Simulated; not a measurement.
# ReS₂: crystal structure

ReS₂ in the triclinic space group P1̄, a = 6.332 Å, b = 6.437 Å, c = 13.090 Å, α = 76.9°, β = 89.5° and γ = 61.2°. This is the relaxed structure, by PBEsol.

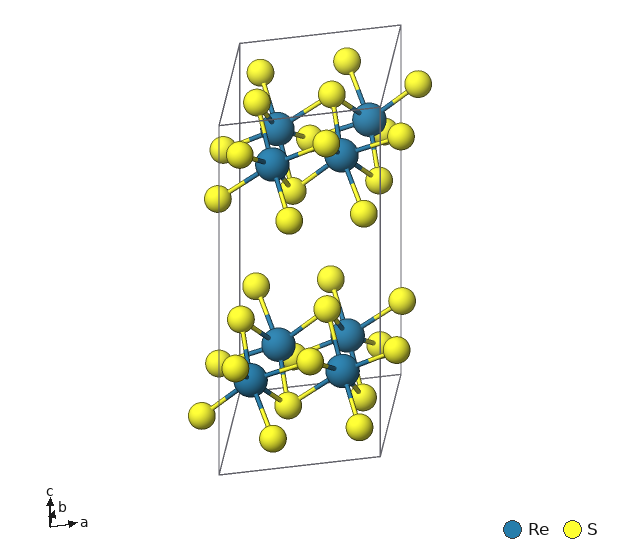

The frame is the conventional cell. Atoms beyond the cell are drawn where they complete the neighbours of those inside.

## Read from the plot

1. How many S atoms surround each Re, and how far away?
2. And seen from S: to which atoms is it bound?
3. Which formula do these two numbers give?

## Answers

1. Six S, 2.31–2.49 Å away.
2. To three Re.
3. Each Re has 6 bonds to S and each S has 3 to Re, so there are 6/3 = 2 S for each Re: ReS₂.

The run (cell relaxation, PBEsol, ReS2, 24 atoms, k-mesh 5×5×2, cutoff 420 eV) took 4.1 min on 4 threads of Arm Neoverse V2, shared host.
